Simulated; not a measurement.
# Electron bands of AgCl

AgCl, cubic, space group Fm3̄m (No. 225), with a = 5.597 Å. The bands below were computed with PBE (a plane-wave cutoff of 420 eV and 8 × 8 × 8 k-points). Dots are the computed points. Zero is the top of the valence band.

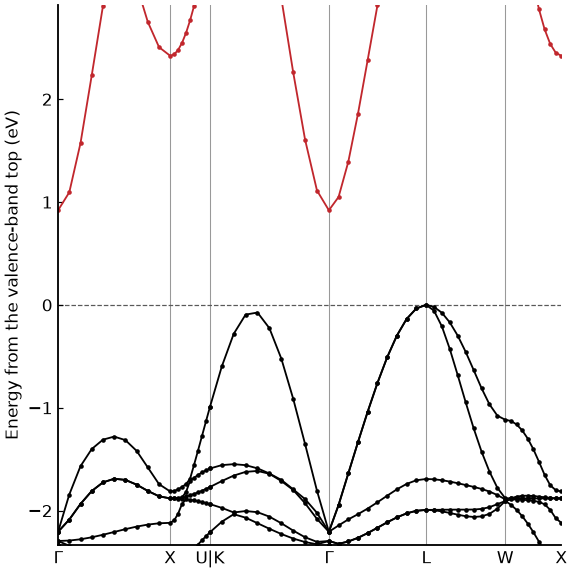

Along this path the valence-band top lies at L and the conduction-band bottom at Γ. The gap between them is 0.92 eV and indirect; the smallest vertical gap is 2.92 eV, between Γ and K (about 10 % of the way from Γ). Gaps from PBE tend to fall short of measured ones, often by a third or more. Spin–orbit coupling isn't included.

```
point  highest filled (eV)  lowest empty (eV)  difference (eV)
    Γ                −2.21               0.92             3.13
    X                −1.81               2.42             4.24
    U                −0.99               3.61             4.61
    K                −0.99               3.61             4.61
    L                 0.00               4.31             4.31
    W                −1.12               4.16             5.27
```

Some of these levels lie outside the frame of the plot.

The run (SCF and bands, PBE, AgCl, 2 atoms, k-mesh 8×8×8, cutoff 420 eV) took 8.3 s on 1 × NVIDIA H100 80GB HBM3 (shared by up to 6 runs) with 3 threads of AMD EPYC 7R13 (Zen 3), shared host.
